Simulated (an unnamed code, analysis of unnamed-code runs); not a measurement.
# P_B in BP (F-43m), charge +1

Aim: the structure, spin and electronic states of P_B in BP (F-43m) with charge +1. The model is a cell of 64 host atoms with 1 B taken out and 1 P put in.

Method: plane-wave PAW DFT, LDA; relaxation and single points of a defect supercell at fixed charge in a uniform background, in the unnamed code.

## 1. The starting structure

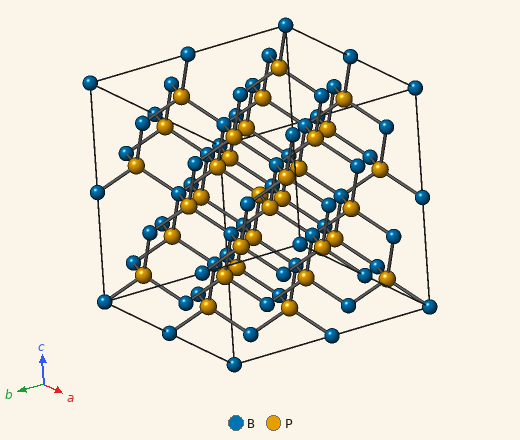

Start, viewed from a free direction; boron blue, phosphorus orange. Bonds to atoms that aren't drawn are left out. Some periodic images of atoms are drawn too.

The cell holds 64 atoms: 31 B and 33 P. Its edges and angles: a = 8.981 Å, b = 8.981 Å, c = 8.981 Å, α = 90.0°, β = 90.0°, γ = 90.0°. It derives from BP (space group F-43m). Nearest the centre at fractional (0.500, 0.500, 0.500): P57 at 0.00 Å, P8 at 1.94 Å, P53 at 1.94 Å, P31 at 1.94 Å, P46 at 1.94 Å, B27 at 3.18 Å, B19 at 3.18 Å, B12 at 3.18 Å. The cell carries charge +1.

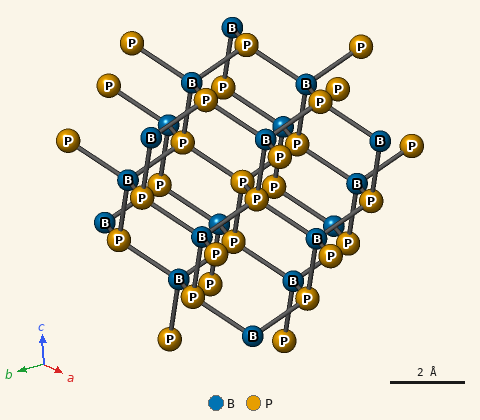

The atoms within 5 Å of the centre.

Known beforehand: the electronic dielectric constant, 9.30, and the static one, 9.45, computed on the host (DFPT, PBEsol, on the LDA cell), and a cell off the functional's own equilibrium shifts the ionic part.

The cell's shortest repeat is 9.0 Å.

Spin is on, and the cell's moment is fixed at 1 μB.

## 2. Relaxing the atoms, LDA

Random displacements of about 0.05 Å break the site symmetry at the start, so that the relaxation can reach a distorted minimum if there is one. Forces are taken at the zone centre alone. The cell holds 1 electron fewer than the neutral one, with a uniform background that keeps it neutral on the whole. The electron count is odd, so at least one spin is unpaired; this run locks the moment at 1 μB.

Input file qp1_M1.relax_smeared/input.yaml:

```yaml
crystal:
  lattice:
    - [8.98063008, 0.0, 0.0]
    - [0.0, 0.0, -8.98063008]
    - [0.0, 8.98063008, 0.0]
  atoms:
    - { symbol: B, position: [0.0, 0.0, 0.0] }
    - { symbol: B, position: [0.0, 0.25, 0.25] }
    - { symbol: B, position: [0.25, 0.0, 0.25] }
    - { symbol: B, position: [0.25, 0.25, 0.0] }
    - { symbol: P, position: [0.125, 0.125, 0.375] }
    - { symbol: P, position: [0.125, 0.375, 0.125] }
    - { symbol: P, position: [0.375, 0.125, 0.125] }
    - { symbol: P, position: [0.375, 0.375, 0.375] }
    - { symbol: B, position: [0.0, 0.0, 0.5] }
    - { symbol: B, position: [0.0, 0.25, 0.75] }
    - { symbol: B, position: [0.25, 0.0, 0.75] }
    - { symbol: B, position: [0.25, 0.25, 0.5] }
    - { symbol: P, position: [0.125, 0.125, 0.875] }
    - { symbol: P, position: [0.125, 0.375, 0.625] }
    - { symbol: P, position: [0.375, 0.125, 0.625] }
    - { symbol: P, position: [0.375, 0.375, 0.875] }
    - { symbol: B, position: [0.0, 0.5, 0.0] }
    - { symbol: B, position: [0.0, 0.75, 0.25] }
    - { symbol: B, position: [0.25, 0.5, 0.25] }
    - { symbol: B, position: [0.25, 0.75, 0.0] }
    - { symbol: P, position: [0.125, 0.625, 0.375] }
    - { symbol: P, position: [0.125, 0.875, 0.125] }
    - { symbol: P, position: [0.375, 0.625, 0.125] }
    - { symbol: P, position: [0.375, 0.875, 0.375] }
    - { symbol: B, position: [0.0, 0.5, 0.5] }
    - { symbol: B, position: [0.0, 0.75, 0.75] }
    - { symbol: B, position: [0.25, 0.5, 0.75] }
    - { symbol: B, position: [0.25, 0.75, 0.5] }
    - { symbol: P, position: [0.125, 0.625, 0.875] }
    - { symbol: P, position: [0.125, 0.875, 0.625] }
    - { symbol: P, position: [0.375, 0.625, 0.625] }
    - { symbol: P, position: [0.375, 0.875, 0.875] }
    - { symbol: B, position: [0.5, 0.0, 0.0] }
    - { symbol: B, position: [0.5, 0.25, 0.25] }
    - { symbol: B, position: [0.75, 0.0, 0.25] }
    - { symbol: B, position: [0.75, 0.25, 0.0] }
    - { symbol: P, position: [0.625, 0.125, 0.375] }
    - { symbol: P, position: [0.625, 0.375, 0.125] }
    - { symbol: P, position: [0.875, 0.125, 0.125] }
    - { symbol: P, position: [0.875, 0.375, 0.375] }
    - { symbol: B, position: [0.5, 0.0, 0.5] }
    - { symbol: B, position: [0.5, 0.25, 0.75] }
    - { symbol: B, position: [0.75, 0.0, 0.75] }
    - { symbol: B, position: [0.75, 0.25, 0.5] }
    - { symbol: P, position: [0.625, 0.125, 0.875] }
    - { symbol: P, position: [0.625, 0.375, 0.625] }
    - { symbol: P, position: [0.875, 0.125, 0.625] }
    - { symbol: P, position: [0.875, 0.375, 0.875] }
    - { symbol: B, position: [0.5, 0.5, 0.0] }
    - { symbol: B, position: [0.5, 0.75, 0.25] }
    - { symbol: B, position: [0.75, 0.5, 0.25] }
    - { symbol: B, position: [0.75, 0.75, 0.0] }
    - { symbol: P, position: [0.625, 0.625, 0.375] }
    - { symbol: P, position: [0.625, 0.875, 0.125] }
    - { symbol: P, position: [0.875, 0.625, 0.125] }
    - { symbol: P, position: [0.875, 0.875, 0.375] }
    - { symbol: P, position: [0.5, 0.5, 0.5] }
    - { symbol: B, position: [0.5, 0.75, 0.75] }
    - { symbol: B, position: [0.75, 0.5, 0.75] }
    - { symbol: B, position: [0.75, 0.75, 0.5] }
    - { symbol: P, position: [0.625, 0.625, 0.875] }
    - { symbol: P, position: [0.625, 0.875, 0.625] }
    - { symbol: P, position: [0.875, 0.625, 0.625] }
    - { symbol: P, position: [0.875, 0.875, 0.875] }
  host:
    repeats: [2, 2, 2]
    atoms:
      - { symbol: B, position: [0.0, 0.0, 0.0] }
      - { symbol: B, position: [0.0, 0.5, 0.5] }
      # ... 6 more atoms of the perfect host
total_charge: 1
basis:
  ecutwfc: 420
  xc_grid: 2
hamiltonian:
  xc: lda
kpoints:
  mp_grid: { grid: [1, 1, 1] }
magnetization:
  spin_polarized: true
  initial_magnetization: 1
  spin_locking: { lock_magnetization: hard }
scf:
  occupations: { method: fermi_dirac, width: 0.01 }
  max_iter: 80
output:
  forces: true
  charged_corrections:
    epsilon: 9.3
    static_epsilon: 9.45
    defect_position: [0.5, 0.5, 0.5]
relax:
  f_tol: 0.01
  max_steps: 80
  random_displacement: { amplitude: 0.05, seed: 1361 }
checkpoint:
  write: "../qp1_M1.relax_smeared.run"
  compress: false
  write_wavefunctions: true
  write_every: 100000
```

Command:

```sh
$ dft run input.yaml --threads 4 --pin off --max-ram 7536MiB --backend cpu --events-out ev --progress --plain --runs-dir out
```

Numbers of over 12 decimals in the logs are rounded to 6 here.

The program printed:

```text
[... repeated set-up lines and file paths are left out, and long positions are rounded to six places ...]
Engine: dft, aarch64-unknown-linux-gnu
Pseudopotentials: kind: paw
Pseudopotential: B, paw, valence charge 3, recommended cutoff 420 eV (normal), B.paw
Pseudopotential: P, paw, valence charge 5, recommended cutoff 420 eV (normal), P.paw
Functional definition: SPW92
  exchange = slater_x
  correlation = pw_c
Crystal: 64 atoms, lattice volume = 724.303 Å³
Basis set: ecut = 420 eV, 14147 PW (Γ), exchange–correlation on 128×128×128 points (8 copies of the dense FFT grid, shifted against one another)
Bands: 193, of which v1, the nominal top of the filled ones, is band 129 counted from 1 (128 counted from 0)
Symmetry: 1 space group operations
k-points: 1
Non-local potential: B, projectors of the file, l = 0: 2, l = 1: 2, l = 2: 1
Non-local potential: P, projectors of the file, l = 0: 2, l = 1: 2, l = 2: 2
PAW form: soft (Blöchl's): semilocal exchange-correlation on the pseudo side does not see the compensation charge
PAW frozen core: B, regenerated for the run's functional, and the local potential with it (the file was generated under x = pbe(κ = 0.804, μ = 0.219515), c = pbe(β = 0.066725))
PAW frozen core: P, regenerated for the run's functional, and the local potential with it (the file was generated under x = pbe(κ = 0.804, μ = 0.219515), c = pbe(β = 0.066725))
PAW one-centre angular grid: B, 110 points (default); XC on 64 Gauss nodes
PAW one-centre angular grid: P, 110 points (default); XC on 64 Gauss nodes
Initial density: superposition of atomic densities (chi_scale 0.1, normalization cell)
Starting moments: Σ|m| = 1 μB on 64 of 64 sites
Initial wavefunctions: pseudopotential atomic-orbital guess
Functional: x = slater, c = lda
SCF iter   1: F=—  HF=-28654.314885 eV  |F-HF|=—  |Δ(HF+E_count)|=         —  Δρ=4.98e-2 (↑4.92e-2 ↓4.98e-2)  dr2=8.06e1  dr2_m=4.14e-3  M=1.000 μB ∫|m|=1.000 μB  β_m=0.30  ethr=3.10e-3  ⟨swp⟩=8.0  Hψ=1970  notcnv=0  defer=62
preconditioner: auto → Kerker (q_TF=auto, 2.296 Å⁻¹)  [metal: Δε(μ)=0.003 eV  Ē_g=11.135 eV  σ=0.010 eV  W_gap=0.07  n_scr=146 (ndim 8)  ℏωp=22.1 eV  f_vac=0.000  D(μ)=52.10/eV (n_scr^D=586)]
spin=Collinear: Kerker preconditioning applied to the charge; magnetization (m = ρ↑ − ρ↓) channel mixes plain (no charge-response kernel on spin).
SCF iter   2: F=—  HF=-28639.590926 eV  |F-HF|=—  |Δ(HF+E_count)|=    1.47e1  Δρ=3.49e-2 (↑3.44e-2 ↓3.49e-2)  dr2=3.94e1  dr2_m=3.29e-3  M=1.000 μB ∫|m|=1.001 μB  β_m=0.62  ethr=3.10e-3  ⟨swp⟩=2.0  Hψ=628  notcnv=0  defer=112
SCF iter   3: F=—  HF=-28625.625182 eV  |F-HF|=—  |Δ(HF+E_count)|=    1.40e1  Δρ=5.68e-3 (↑5.56e-3 ↓5.68e-3)  dr2=1.33e0  dr2_m=1.35e-3  M=1.000 μB ∫|m|=1.045 μB  β_m=0.79  ethr=3.10e-3  ⟨swp⟩=3.5  Hψ=563  notcnv=0  defer=112
SCF iter   4: F=—  HF=-28625.260027 eV  |F-HF|=—  |Δ(HF+E_count)|=   3.65e-1  Δρ=1.43e-3 (↑1.43e-3 ↓1.30e-3)  dr2=5.86e-2  dr2_m=7.29e-4  M=1.000 μB ∫|m|=1.022 μB  β_m=0.90  ethr=5.19e-4  ⟨swp⟩=4.0  Hψ=769  notcnv=0  defer=112
SCF iter   5: F=—  HF=-28625.257287 eV  |F-HF|=—  |Δ(HF+E_count)|=   2.74e-3  Δρ=2.29e-4 (↑2.29e-4 ↓2.29e-4)  dr2=3.87e-3  dr2_m=1.85e-5  M=1.000 μB ∫|m|=1.021 μB  β_m=0.95  ethr=2.28e-5  ⟨swp⟩=3.0  Hψ=515  notcnv=0  defer=112
SCF iter   6: F=—  HF=-28625.256864 eV  |F-HF|=—  |Δ(HF+E_count)|=   4.22e-4  Δρ=7.37e-5 (↑7.37e-5 ↓6.56e-5)  dr2=9.16e-4  dr2_m=3.22e-6  M=1.000 μB ∫|m|=1.021 μB  β_m=0.97  ethr=1.51e-6  ⟨swp⟩=3.0  Hψ=381  notcnv=0  defer=112
SCF iter   7: F=—  HF=-28625.257403 eV  |F-HF|=—  |Δ(HF+E_count)|=   5.38e-4  Δρ=3.21e-5 (↑3.21e-5 ↓3.16e-5)  dr2=1.41e-4  dr2_m=1.33e-7  M=1.000 μB ∫|m|=1.022 μB  β_m=0.99  ethr=3.57e-7  ⟨swp⟩=2.0  Hψ=439  notcnv=0  defer=112
SCF iter   8: F=—  HF=-28625.257375 eV  |F-HF|=—  |Δ(HF+E_count)|=   2.75e-5  Δρ=2.06e-5 (↑2.06e-5 ↓9.39e-6)  dr2=1.12e-5  dr2_m=6.71e-7  M=1.000 μB ∫|m|=1.022 μB  β_m=0.99  ethr=5.50e-8  ⟨swp⟩=2.0  Hψ=519  notcnv=0  defer=112
SCF iter   9: F=—  HF=-28625.257374 eV  |F-HF|=—  |Δ(HF+E_count)|=   1.27e-6  Δρ=7.37e-6 (↑7.37e-6 ↓2.82e-6)  dr2=1.29e-6  dr2_m=7.64e-8  M=1.000 μB ∫|m|=1.022 μB  β_m=1.00  ethr=9.73e-10  ⟨swp⟩=5.0  Hψ=1098  notcnv=0
SCF iter  10: F=—  HF=-28625.257374 eV  |F-HF|=—  |Δ(HF+E_count)|=   2.04e-7  Δρ=2.56e-6 (↑2.56e-6 ↓1.28e-6)  dr2=9.74e-8  dr2_m=1.29e-8  M=1.000 μB ∫|m|=1.022 μB  β_m=1.00  ethr=5.01e-10  ⟨swp⟩=3.5  Hψ=912  notcnv=0
SCF iter  11: F=-28625.257374 eV  HF=-28625.257374 eV  |F-HF|=1.89e-8  |Δ(HF+E_count)|=  5.28e-10  Δρ=6.82e-7 (↑6.82e-7 ↓4.38e-7)  dr2=2.46e-8  dr2_m=5.38e-10  M=1.000 μB ∫|m|=1.022 μB  ethr=3.79e-11  ⟨swp⟩=2.5  Hψ=654  notcnv=0
SCF 1 converged in 11 iterations: F = -28625.257374 eV  dr2 = 2.46e-8
  greatest PAW one-centre occupation: 0.792 electrons in one spin orbital (limit 2), on the P atom at site 56 (counted from 0), in its partial waves of l = 0
relax step   1: F+E_penalty+E_count = -28625.25737367 eV  Δ(F+E_penalty+E_count) = +0.000e0 eV  max|allowed force component| = 3.715e0 eV/Å  Δτ_max = 0.0000 Å  (11 SCF iters, dr2 threshold 2.50e-6 eV, accepted)
[... the SCF cycles and remarks between the steps are left out from here to the last step ...]
relax step   2: F+E_penalty+E_count = -28628.48247735 eV  Δ(F+E_penalty+E_count) = -3.225e0 eV  max|allowed force component| = 1.143e0 eV/Å  Δτ_max = 0.1879 Å  (6 SCF iters, dr2 threshold 1.00e-4 eV, accepted)
relax step   3: F+E_penalty+E_count = -28629.07781534 eV  Δ(F+E_penalty+E_count) = -5.953e-1 eV  max|allowed force component| = 3.003e-1 eV/Å  Δτ_max = 0.0604 Å  (5 SCF iters, dr2 threshold 8.17e-5 eV, accepted)
relax step   4: F+E_penalty+E_count = -28629.09000177 eV  Δ(F+E_penalty+E_count) = -1.219e-2 eV  max|allowed force component| = 2.090e-2 eV/Å  Δτ_max = 0.0277 Å  (5 SCF iters, dr2 threshold 6.22e-6 eV, accepted)
SCF iter   1: F=—  HF=-28629.089500 eV  |F-HF|=—  |Δ(HF+E_count)|=         —  Δρ=5.78e-5 (↑5.66e-5 ↓5.78e-5)  dr2=6.73e-5  dr2_m=4.14e-7  M=1.000 μB ∫|m|=1.060 μB  β_m=0.30  ethr=2.64e-7  ⟨swp⟩=5.0  Hψ=900  notcnv=0  defer=118
SCF iter   2: F=—  HF=-28629.090146 eV  |F-HF|=—  |Δ(HF+E_count)|=   6.47e-4  Δρ=4.13e-5 (↑4.02e-5 ↓4.13e-5)  dr2=3.15e-5  dr2_m=2.16e-7  M=1.000 μB ∫|m|=1.060 μB  β_m=0.64  ethr=2.62e-8  ⟨swp⟩=2.0  Hψ=451  notcnv=0  defer=118
SCF iter   3: F=—  HF=-28629.090138 eV  |F-HF|=—  |Δ(HF+E_count)|=   8.07e-6  Δρ=4.39e-6 (↑4.15e-6 ↓4.39e-6)  dr2=3.09e-7  dr2_m=4.06e-9  M=1.000 μB ∫|m|=1.060 μB  β_m=0.73  ethr=1.22e-8  ⟨swp⟩=2.5  Hψ=466  notcnv=0  defer=118
SCF iter   4: F=-28629.090138 eV  HF=-28629.090138 eV  |F-HF|=2.00e-9  |Δ(HF+E_count)|=   3.63e-8  Δρ=8.20e-7 (↑7.55e-7 ↓8.20e-7)  dr2=1.33e-8  dr2_m=1.52e-10  M=1.000 μB ∫|m|=1.060 μB  ethr=3.89e-11  ⟨swp⟩=4.0  Hψ=1048  notcnv=0
SCF 5 converged in 4 iterations: F = -28629.090138 eV  dr2 = 1.33e-8
relax step   5: F+E_penalty+E_count = -28629.09013836 eV  Δ(F+E_penalty+E_count) = -1.366e-4 eV  max|allowed force component| = 8.162e-4 eV/Å  Δτ_max = 0.0016 Å  (4 SCF iters, accepted)
NSCF: frozen V_eff on 1 k-points
the band table was solved once a step of the walk had ended and its energy, with any forces and stress, was formed, with the checks that follow a solve (2137 applications of the Hamiltonian). They found nothing against the state; [...]
SCF converged after 4 iterations
Magnetization: 1.0000 μB (129.0000 up, 128.0000 down)
Absolute magnetization: 1.0632 μB (∫|ρ↑−ρ↓|, with the PAW one-centre terms)
Spin contamination: 0.0005 ħ² per cell (⟨S²⟩ above its minimum at these occupations)
Per-site moments (μB) at R_I (Å): [(0.00495847, 0.802700), (0.00160124, 0.800138), (0.00160078, 0.800134), [... 61 left out ...]
Free energy (F): -28629.090138 eV
Harris-Foulkes:  -28629.090138 eV  (|F-HF|=2.00e-9)
Internal energy: -28629.090138 eV  (E = F + TS)
E sigma→0 (E₀):  -28629.090138 eV
Fermi energy:    10.268927 (↑ 10.513377, ↓ 9.992094) eV
--- Per-component energies (eV) ---
  E_band       = 787.494634
  E_kinetic    = 4005.018170
  E_local      = -2190.583827  (includes V_loc(G=0)·N_el)
  E_nonlocal   = 1525.719253
  E_hartree    = 541.572488
  E_xc         = -3066.458925
  E_vxc        = -3261.162606  (∫ρ·V_xc dr)
  E_paw        = -20076.778112  (= ΣΔE_a)
  E_vpaw       = -374.641365  (= ΣTr[D̂ρ^β])
  E_aug_tail   = -0.000010  (compensation charges beyond the density's cutoff)
  E_ewald      = -9372.872637
  E_core_change = 5.293462  (= ΣΔE_core)
  E_smearing   = -0.000000  (= −TS)
  E_closure    = -0.000000  (closes the sum)
  E_deformation_potential = 16.913934  (in the stress; not in F)
  Σ components = -28629.090138   (vs F -28629.090138, Δ=0.00e0)
--- Forces (eV/Å), atoms counted from 1 ---
  atom   1  B     -0.00004340     0.00009391    -0.00022375
  atom   2  B     -0.00005430    -0.00001737    -0.00012161
  [... 5 atoms left out ...]
  atom   8  P      0.00050442     0.00010618     0.00011134
  [... 3 atoms left out ...]
  atom  12  B      0.00005907     0.00025790     0.00016394
  [... 6 atoms left out ...]
  atom  19  B      0.00011332    -0.00021661    -0.00005489
  [... 7 atoms left out ...]
  atom  27  B     -0.00031906     0.00012955     0.00012104
  [... 3 atoms left out ...]
  atom  31  P      0.00081649    -0.00024421     0.00027868
  [... 10 atoms left out ...]
  atom  42  B     -0.00005024    -0.00006129    -0.00013634
  [... 1 atom left out ...]
  atom  44  B      0.00000810     0.00005528    -0.00026143
  [... 1 atom left out ...]
  atom  46  P     -0.00026905    -0.00018762     0.00008645
  [... 6 atoms left out ...]
  atom  53  P      0.00007797    -0.00031765     0.00047021
  [... 3 atoms left out ...]
  atom  57  P     -0.00031409     0.00027867     0.00049769
  [... 7 atoms left out ...]
  max |Σ_I F_I| component: 1.88e-5 eV/Å
--- Charged-cell corrections in eV (Makov–Payne, q = +1.000 e, ε = 9.450) ---
  F (periodic)     = -28629.090138  (uncorrected; the corrections below are reported, never added to it)
  E_corr1          = +0.240707  (monopole, q²α_M/2εL)
  F Makov-Payne    = -28628.849432  (F + E_corr1; no measured alignment; for a localised charge, not one spread in a band: unchecked)
  no potential alignment in this run, which stands beside a crystal: run the host's input off dft write-host-input, and read the two finished runs by dft place-levels (neither reads a slab, a wire or a sheet, whose cell leaves a vacuum)
--- Band table (eV) ---
  k-point 0 ↑: bands = ["-6.3216", "-5.1763", "-4.6691", "-4.6691", [... 185 left out ...] "16.1491", "16.1491", "16.2168", "16.2169"]
  k-point 0 ↓: bands = ["-6.2889", "-5.1472", "-4.6392", "-4.6391", [... 185 left out ...] "16.1663", "16.1663", "16.2325", "16.2325"]
--- Relaxed structure (5 steps of the walk, 5 accepted, 0 SCFs on fresh bases) ---
  F+E_penalty+E_count = -28629.09013836 eV   max|allowed force component| = 8.162e-4 eV/Å
  atoms:
    - { symbol: B, position: [-0.000305, 6.246441801025993e-5, -0.000733] }
    - { symbol: B, position: [-0.000459, 0.249989, 0.249190] }
    [... 5 atoms left out ...]
    - { symbol: P, position: [0.359925, 0.360296, 0.359495] }
    [... 3 atoms left out ...]
    - { symbol: B, position: [0.247012, 0.247380, 0.500517] }
    [... 6 atoms left out ...]
    - { symbol: B, position: [0.247009, 0.501316, 0.246580] }
    [... 7 atoms left out ...]
    - { symbol: B, position: [0.247010, 0.498812, 0.751953] }
    [... 3 atoms left out ...]
    - { symbol: P, position: [0.359920, 0.639833, 0.639034] }
    [... 10 atoms left out ...]
    - { symbol: B, position: [0.498446, 0.247378, 0.751953] }
    [... 1 atom left out ...]
    - { symbol: B, position: [0.752385, 0.247378, 0.498017] }
    [... 1 atom left out ...]
    - { symbol: P, position: [0.639471, 0.360295, 0.639041] }
    [... 6 atoms left out ...]
    - { symbol: P, position: [0.639468, 0.639847, 0.359496] }
    [... 3 atoms left out ...]
    - { symbol: P, position: [0.499702, 0.500070, 0.499263] }
    [... 7 atoms left out ...]
```

Wall time 32 s (4 threads of Arm Neoverse V1, shared host); peak memory 1.1 GiB; 2 min of CPU time.

Relaxation path:

| step | energy less that of the first step (eV) | largest force component (eV/Å) |
| --- | --- | --- |
| 1 | 0.0000 | 3.7154 |
| 2 | -3.2251 | 1.1431 |
| 3 | -3.8204 | 0.3003 |
| 4 | -3.8326 | 0.0209 |
| 5 | -3.8328 | 0.0008 |

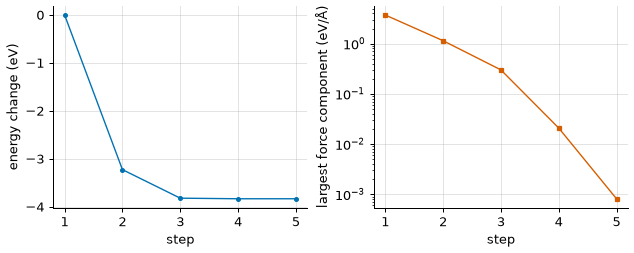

Energy and largest force along the relaxation.

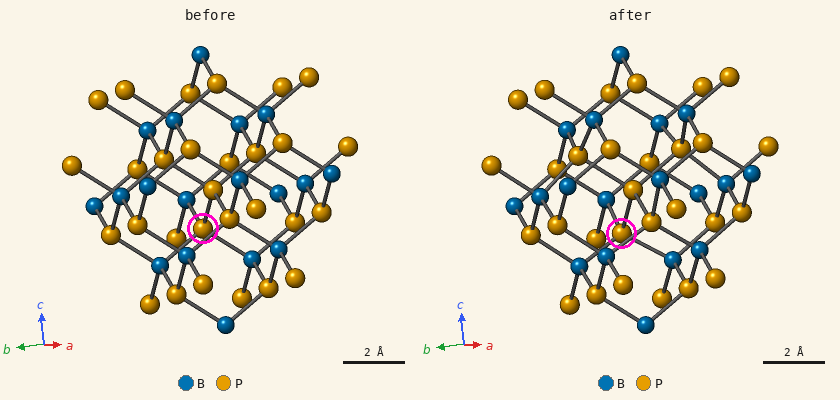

Before and after: the atoms that start within 5 Å of the centre. P53, which moves most, is ringed if it is among them.

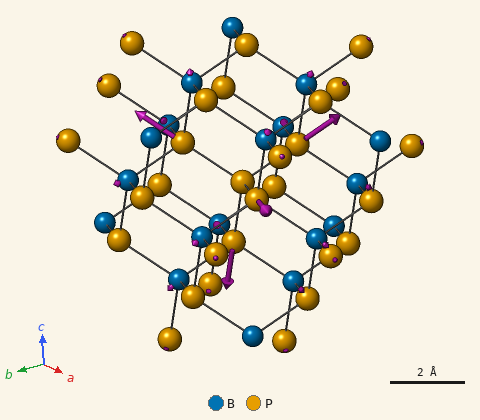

Displacements in the relaxation from the typed sites near the centre, exaggerated, the mean shift taken out; the longest in the cell stands for 0.23 Å.

The atoms that moved most (Å, from the sites as typed, ahead of the random displacement, the mean shift of all atoms taken out):

| atom | dx | dy | dz | length |
| --- | --- | --- | --- | --- |
| P53 | 0.133 | -0.133 | -0.133 | 0.230 |
| P46 | 0.133 | 0.133 | 0.133 | 0.230 |
| P31 | -0.133 | 0.133 | -0.133 | 0.230 |
| P8 | -0.133 | -0.133 | 0.133 | 0.230 |
| B60 | 0.024 | 0.011 | -0.024 | 0.036 |
| B59 | 0.024 | 0.024 | -0.011 | 0.036 |
| B50 | -0.011 | -0.024 | -0.024 | 0.036 |
| B34 | 0.011 | -0.024 | 0.024 | 0.036 |

The largest force component ends at 0.0008 eV/Å, within the tolerance of 0.01 eV/Å. The energy fell by 3.83 eV, counted from the randomly displaced start.

Neighbours of P57 at the end:

| atom | distance (Å) |
| --- | --- |
| P53 | 2.174 |
| P31 | 2.174 |
| P8 | 2.174 |
| P46 | 2.174 |
| B58 | 3.209 |
| B51 | 3.209 |
| B60 | 3.209 |
| B50 | 3.209 |
| B28 | 3.209 |
| B44 | 3.209 |
| B19 | 3.209 |
| B34 | 3.209 |
| B59 | 3.209 |
| B12 | 3.209 |
| B42 | 3.209 |
| B27 | 3.209 |

(Continued in part 2 of 2.)

[Logs are printed without paths, hosts, clocks, repeated set-up lines and the standing remarks that a program may print on its own settings, such as how far it seeks lower states.]

[Hosts, paths, dates, database ids (printed as entryN), source tags and the programs' standing remarks are cut or masked in the printed files.]

[A defect's name tells the site on which it was built; relaxed atoms can leave that site.]

[For some hosts the program warned that the k-mesh of the response run may be too coarse for force constants and the static dielectric constant; such warnings are not shown here.]
